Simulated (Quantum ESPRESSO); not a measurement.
# The crystal structure of Zr₅Ge₃

Zr₅Ge₃ in the hexagonal space group P6₃/mcm; a = 8.015 Å and c = 5.545 Å. This is the relaxed structure, by PBEsol in Quantum ESPRESSO.

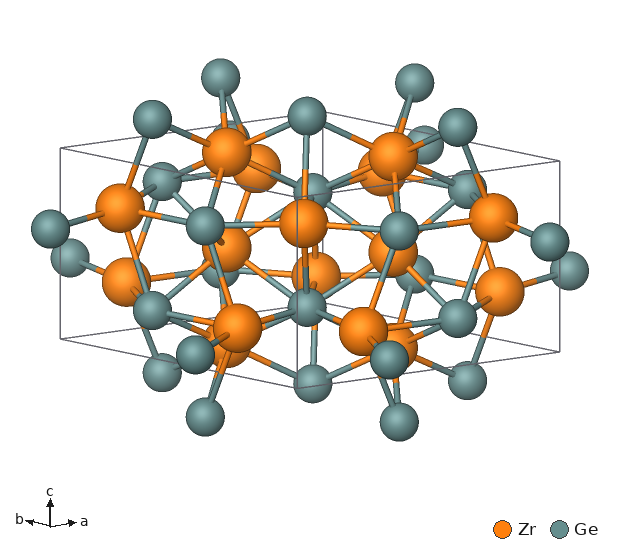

Thin lines mark the conventional cell. Atoms beyond the cell are drawn where they complete the neighbours of those inside.

Of the 10 Zr atoms in the cell, 6 have five Ge neighbours, two at 2.74 Å and three at 2.88–2.98 Å. The other 4 have six Ge neighbours, 2.84 Å away. Each Ge is bound to nine Zr. The bonds link all atoms into one three-dimensional net.

The conventional cell holds 2 formula units in 308.6 Å³, which makes a density of 7.25 g/cm³.

Cost of the run (Quantum ESPRESSO's pw.x, cell relaxation, PBEsol, Zr5Ge3, 16 atoms, k-mesh 3×3×4, cutoff 612.3 eV): 11 min of wall time on 8 MPI ranks of Arm Neoverse V2, shared host.

[This study's Quantum ESPRESSO runs used version 7.5.]
